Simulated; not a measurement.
## SiC: a changed input and its effect

System: SiC (2 atoms in the cell).
Method of run 1: DFT LDA, scalar-relativistic, plane waves, PAW, PAW set soft_1, no spin polarisation.

The structure derives from an entry of the Crystallography Open Database. Text and figures count atoms from 1; the logs count them from 0 in places.

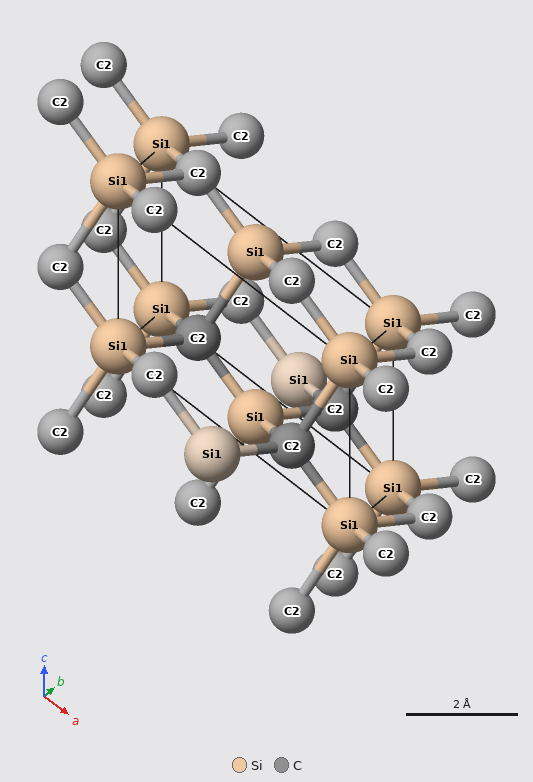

Figure 1. The input geometry (ball-and-stick view of the cell 2 times as large as that of the calculation, set on its symmetry axes, seen slightly off an axis; neighbours outside the cell are drawn fainter; atoms are numbered from 1 in the order of the input).

The input, run 1:
```yaml
crystal:
  lattice:
    - [0.0, 2.164410537, 2.164410537]
    - [2.164410537, 0.0, 2.164410537]
    - [2.164410537, 2.164410537, 0.0]
  atoms:
    - { symbol: Si, position: [0.0, 0.0118554038, 0.0] }
    - { symbol: C, position: [0.75, 0.7222788265, 0.75] }
basis:
  ecutwfc: 520.0
kpoints:
  mp_grid: { grid: [12, 12, 12] }
hamiltonian:
  xc: lda
  pseudopotentials: { kind: paw, paw: { folder: soft_1 } }
scf:
  occupations: { method: gaussian, width: 0.05 }
output:
  forces: true
  stress: true
  eigenvalues: true
```

Launched with:
```bash
dft run input.yaml --threads 1 --pin off --max-ram 2048MiB --backend cpu --events-out ev --progress --plain --runs-dir out
```

Hardware: 1 thread of Intel Xeon (Granite Rapids), 32 GiB of memory available, shared host.

Output, shortened to warnings, some set-up lines, iterations and results (run 1):
```
Warning: [file] the record states the generating functional pbe (its physics header spells it `PBE`), which answers neither for hamiltonian.xc's functional nor for the lda family's — results may be inconsistent (PPs are generated against a specific XC)
Warning: [file] the record states the generating functional pbe (its physics header spells it `PBE`), which answers neither for hamiltonian.xc's functional nor for the lda family's — results may be inconsistent (PPs are generated against a specific XC)
Basis set: ecut = 520 eV, 537 PW (Γ)
Symmetry: 2 space group operations
k-points: 476 of 1728 (time reversal used)
Initial density: superposition of atomic densities (chi_scale 0.1, normalization cell, long waves kept (reshape's long-wave potential 0.00 eV rms))
[...]
SCF iter   1: F=—  HF=-853.702811 eV  |F-HF|=—  |Δ(HF+E_count)|=         —  Δρ=1.43e-1  dr2=5.03e0  ethr=3.10e-3  ⟨swp⟩=6.3  Hψ=33023  notcnv=0
SCF iter   2: F=—  HF=-852.173720 eV  |F-HF|=—  |Δ(HF+E_count)|=    1.53e0  Δρ=5.13e-2  dr2=3.50e-1  ethr=3.10e-3  ⟨swp⟩=3.0  Hψ=13238  notcnv=0
SCF iter   3: F=—  HF=-852.071263 eV  |F-HF|=—  |Δ(HF+E_count)|=   1.02e-1  Δρ=1.91e-2  dr2=3.83e-2  ethr=3.10e-3  ⟨swp⟩=2.3  Hψ=7970  notcnv=0
SCF iter   4: F=—  HF=-852.062363 eV  |F-HF|=—  |Δ(HF+E_count)|=   8.90e-3  Δρ=1.37e-3  dr2=1.90e-4  ethr=4.79e-4  ⟨swp⟩=2.0  Hψ=5733  notcnv=0
SCF iter   5: F=—  HF=-852.062439 eV  |F-HF|=—  |Δ(HF+E_count)|=   7.66e-5  Δρ=1.80e-4  dr2=2.22e-6  ethr=2.37e-6  ⟨swp⟩=2.3  Hψ=5675  notcnv=0
SCF iter   6: F=—  HF=-852.062441 eV  |F-HF|=—  |Δ(HF+E_count)|=   1.48e-6  Δρ=4.16e-5  dr2=2.10e-7  ethr=1.25e-9  ⟨swp⟩=6.8  Hψ=22068  notcnv=0
SCF iter   7: F=-852.062441 eV  HF=-852.062441 eV  |F-HF|=2.01e-9  |Δ(HF+E_count)|=   7.65e-8  Δρ=7.86e-6  dr2=5.58e-9  ethr=1.25e-9  ⟨swp⟩=4.6  Hψ=11852  notcnv=0
SCF 1 converged in 7 iterations: F = -852.062441 eV  dr2 = 5.58e-9
SCF converged after 7 iterations
Free energy (F): -852.062441 eV
Harris-Foulkes:  -852.062441 eV  (|F-HF|=2.01e-9)
Internal energy: -852.062441 eV  (E = F + TS)
E sigma→0 (E₀):  -852.062441 eV
Fermi energy:    10.393878 eV
--- Per-component energies (eV) ---
  E_band       = 28.588845
  E_kinetic    = 134.497830
  E_local      = -96.448266  (includes V_loc(G=0)·N_el)
  E_nonlocal   = 47.560706
  E_hartree    = 31.479959
  E_xc         = -105.250949
  E_vxc        = -109.169713  (∫ρ·V_xc dr)
  E_paw        = -577.695489  (= ΣΔE_a)
  E_vpaw       = -10.811445  (= ΣTr[D̂ρ^β])
  E_aug_tail   = 0.000011  (compensation charges beyond the density's cutoff)
  E_ewald      = -286.353406
  E_core_change = 0.147163  (= ΣΔE_core)
  E_smearing   = -0.000000  (= −TS)
  E_closure    = -0.000000  (closes the sum)
  Σ components = -852.062441   (vs F -852.062441, Δ=0.00e0)
--- Forces (eV/Å), atoms counted from 1 ---
  atom   1  Si    -1.70702009     0.52891422    -1.70702009
  atom   2  C      1.70700997    -0.52891176     1.70700997
  max |Σ_I F_I| component: 1.01e-5 eV/Å
--- Stress (GPa, compression-positive) ---
        1.389489      -6.118069       2.303010
       -6.118069       2.896951      -6.118069
        2.303010      -6.118069       1.389489
  P = ⅓ Tr σ = 1.8920 GPa (18.920 kbar)
```

For run 2 the input was changed thus:
```diff
-    - { symbol: Si, position: [0.0, 0.0118554038, 0.0] }
-    - { symbol: C, position: [0.75, 0.7222788265, 0.75] }
+    - { symbol: Si, position: [-0.0011855404, 0.0059277019, 0.0011855404] }
+    - { symbol: C, position: [0.7527721173, 0.7361394133, 0.7472278827] }
```

Predict how the results change.

With the same functional and potentials, run 2 lies 53.9 meV per atom lower. The gap on the mesh goes from 0.73 to 1.01 eV. The pressure goes from 1.89 to 0.51 GPa. The largest force goes from 2.471 to 1.225 eV/Å. The number of SCF iterations is the same. The irreducible k-points go from 476 to 868. On the same kind of shared host run 2 took about 1.6 times as long.

Output, shortened to warnings, some set-up lines, iterations and results (run 2):
```
Warning: [file] the record states the generating functional pbe (its physics header spells it `PBE`), which answers neither for hamiltonian.xc's functional nor for the lda family's — results may be inconsistent (PPs are generated against a specific XC)
Warning: [file] the record states the generating functional pbe (its physics header spells it `PBE`), which answers neither for hamiltonian.xc's functional nor for the lda family's — results may be inconsistent (PPs are generated against a specific XC)
Basis set: ecut = 520 eV, 537 PW (Γ)
Symmetry: 1 space group operations
k-points: 868 of 1728 (time reversal used)
Initial density: superposition of atomic densities (chi_scale 0.1, normalization cell, long waves kept (reshape's long-wave potential 0.00 eV rms))
[...]
SCF iter   1: F=—  HF=-853.777371 eV  |F-HF|=—  |Δ(HF+E_count)|=         —  Δρ=1.42e-1  dr2=4.93e0  ethr=3.10e-3  ⟨swp⟩=6.3  Hψ=59974  notcnv=0
SCF iter   2: F=—  HF=-852.278200 eV  |F-HF|=—  |Δ(HF+E_count)|=    1.50e0  Δρ=5.07e-2  dr2=3.40e-1  ethr=3.10e-3  ⟨swp⟩=3.0  Hψ=24072  notcnv=0
SCF iter   3: F=—  HF=-852.178820 eV  |F-HF|=—  |Δ(HF+E_count)|=   9.94e-2  Δρ=1.90e-2  dr2=3.80e-2  ethr=3.10e-3  ⟨swp⟩=2.3  Hψ=14468  notcnv=0
SCF iter   4: F=—  HF=-852.170128 eV  |F-HF|=—  |Δ(HF+E_count)|=   8.69e-3  Δρ=1.39e-3  dr2=1.95e-4  ethr=4.75e-4  ⟨swp⟩=2.0  Hψ=10421  notcnv=0
SCF iter   5: F=—  HF=-852.170198 eV  |F-HF|=—  |Δ(HF+E_count)|=   7.02e-5  Δρ=1.69e-4  dr2=1.87e-6  ethr=2.43e-6  ⟨swp⟩=2.3  Hψ=10369  notcnv=0
SCF iter   6: F=—  HF=-852.170199 eV  |F-HF|=—  |Δ(HF+E_count)|=   1.55e-6  Δρ=3.45e-5  dr2=1.23e-7  ethr=1.25e-9  ⟨swp⟩=6.7  Hψ=39483  notcnv=0
SCF iter   7: F=-852.170199 eV  HF=-852.170199 eV  |F-HF|=7.76e-10  |Δ(HF+E_count)|=   3.78e-8  Δρ=5.80e-6  dr2=2.80e-9  ethr=1.25e-9  ⟨swp⟩=4.1  Hψ=20961  notcnv=0
SCF 1 converged in 7 iterations: F = -852.170199 eV  dr2 = 2.80e-9
SCF converged after 7 iterations
Free energy (F): -852.170199 eV
Harris-Foulkes:  -852.170199 eV  (|F-HF|=7.76e-10)
Internal energy: -852.170199 eV  (E = F + TS)
E sigma→0 (E₀):  -852.170199 eV
Fermi energy:    10.286334 eV
--- Per-component energies (eV) ---
  E_band       = 28.633941
  E_kinetic    = 134.351378
  E_local      = -95.996054  (includes V_loc(G=0)·N_el)
  E_nonlocal   = 47.464801
  E_hartree    = 31.370548
  E_xc         = -105.218858
  E_vxc        = -109.133615  (∫ρ·V_xc dr)
  E_paw        = -577.676595  (= ΣΔE_a)
  E_vpaw       = -10.793551  (= ΣTr[D̂ρ^β])
  E_aug_tail   = 0.000011  (compensation charges beyond the density's cutoff)
  E_ewald      = -286.612594
  E_core_change = 0.147163  (= ΣΔE_core)
  E_smearing   = -0.000000  (= −TS)
  E_closure    = 0.000000  (closes the sum)
  Σ components = -852.170199   (vs F -852.170199, Δ=0.00e0)
--- Forces (eV/Å), atoms counted from 1 ---
  atom   1  Si    -1.01223091     0.12632526    -0.67895885
  atom   2  C      1.01224527    -0.12632606     0.67896822
  max |Σ_I F_I| component: 1.44e-5 eV/Å
--- Stress (GPa, compression-positive) ---
        0.239401      -2.387444       0.556146
       -2.387444       0.762531      -3.565765
        0.556146      -3.565765       0.527781
  P = ⅓ Tr σ = 0.5099 GPa (5.099 kbar)
```

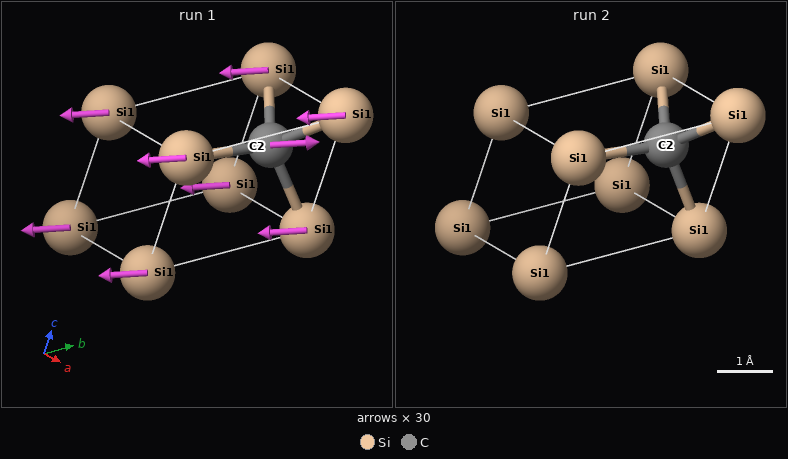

Figure 2. The two input geometries at one scale (ball-and-stick view of the cell of the calculation, seen slightly off an axis). The pink arrows on the first give the shifts of the atoms relative to the cell, with their mean removed, magnified 30 times. The largest moves, 0.031 Å, are those of Si1 and C2. Largest moves by element: Si 0.031 Å, C 0.031 Å. (The mean shift of all atoms is removed.) The cell doesn't change. Among the contacts that change: Si1–C2 1.975 → 1.924 Å.

The two runs side by side:

| quantity | run 1 | run 2 |
| --- | --- | --- |
| outcome | converged | converged |
| free energy per atom (eV) | −426.0312 | −426.0851 |
| gap on the mesh (eV) | 0.73 | 1.01 |
| pressure (GPa) | 1.89 | 0.51 |
| largest force (eV/Å) | 2.471 | 1.225 |
| SCF iterations | 7 | 7 |
| irreducible k-points | 476 | 868 |
| plane waves at Γ | 537 | 537 |
| wall time (shared host) | 5.9 s | 9.6 s |

For both runs: Warnings: the PAW datasets were made with another functional.
